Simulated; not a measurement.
# Relaxation around Au on the Li site in LiF

Au on the Li site in LiF, a crystal with space group Fm3̄m: charge state +1, in a supercell of 54 atoms whose total spin moment was set to 1 μB. The atoms were relaxed with PBEsol.

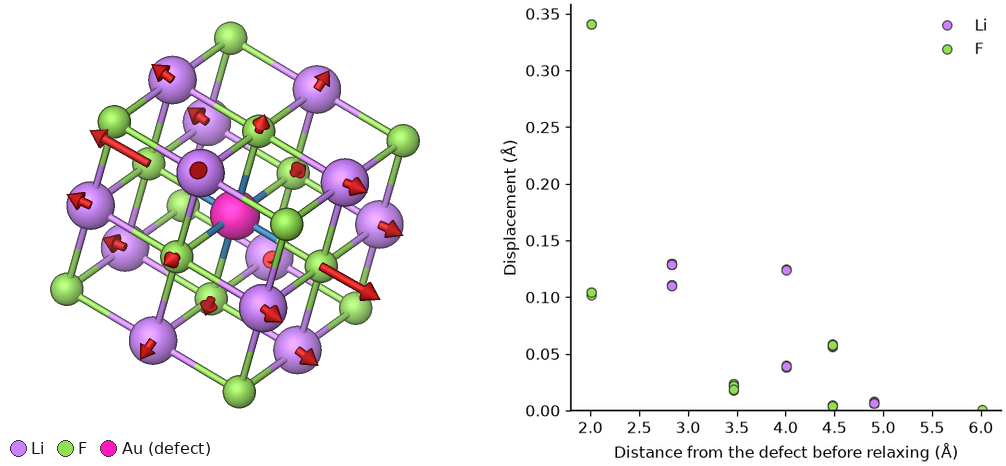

Left: the surroundings of the defect before relaxing, with arrows 4 times as long as the displacements. Right: how far each other atom moves.

The nearest neighbours of the Au atom are six F. Their distance from it grows from 2.00 to 2.19 Å on average. They don't all do so alike: afterwards they lie between 2.11 and 2.34 Å away. The largest displacement of another atom is 0.34 Å; beyond 4.2 Å, half the shortest distance between a defect and its periodic image, no atom moves by more than 0.06 Å.

Measured cost: 87 s on 4 threads of Arm Neoverse V1, shared host (relaxation of atoms, PBEsol, spin-polarised, Li26AuF27, 54 atoms, charge +1, k-mesh 1×1×1, cutoff 420 eV).
